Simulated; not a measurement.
# Cs₂Se: the best doping with electrons

Cs₂Se in the cubic space group Fm3̄m, a = 8.122 Å, at 300 K. Bands from Quantum ESPRESSO (LDA, 12 × 12 × 12 k-points) were interpolated to a fine mesh. The curves assume rigid bands and one relaxation time τ for all carriers.

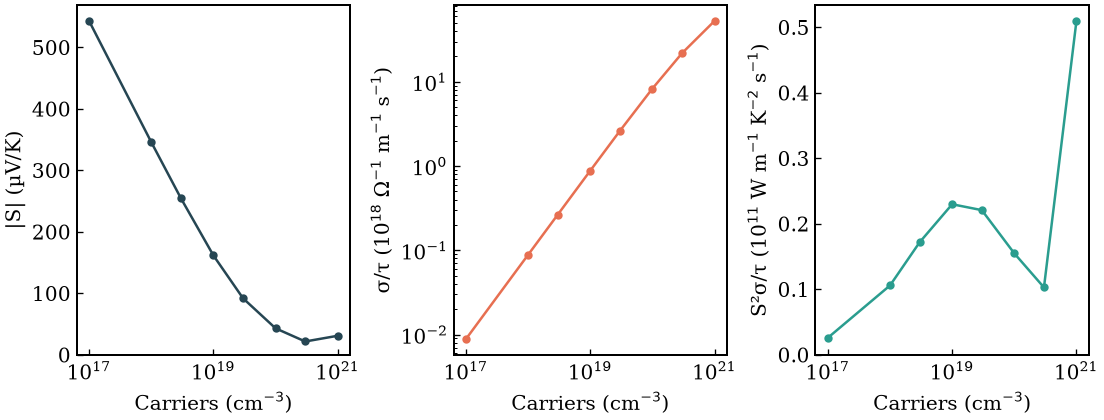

Here S²σ/τ still rises at 10²¹ cm⁻³, the heaviest doping shown, where |S| is 31 µV/K. To turn this into a power factor one needs τ, which these bands don't give: with τ = 10 fs it would be 5.1 µW cm⁻¹ K⁻². Whether the crystal can be doped that far is another question. The runs have no spin–orbit coupling. Whether Cs₂Se takes this structure at room conditions isn't tested here.

Values given without a source come from calculations.

Wall times in the study that this comes from, which may hold more runs than are used here (Quantum ESPRESSO's pw.x, LDA, Cs2Se, 3 atoms, cutoff 86 Ry), all on 4 MPI ranks of Arm Neoverse V2, shared host:

| run | k-mesh | dense mesh | runs | wall time |
| --- | --- | --- | --- | --- |
| SCF | 6×6×6 | – | 2 | 45 to 61 s each |
| cell relaxation | 6×6×6 | – | 1 | 14 min |
| states at fixed density | 12×12×12 | 12×12×12 | 1 | 4.9 min |
| bands at fixed density | – | – | 2 | 78 s to 3.8 min each |

Each time is that of one step. Some steps read the files of earlier runs, which need not all be listed here.

[This study's Quantum ESPRESSO runs used version 7.5.]
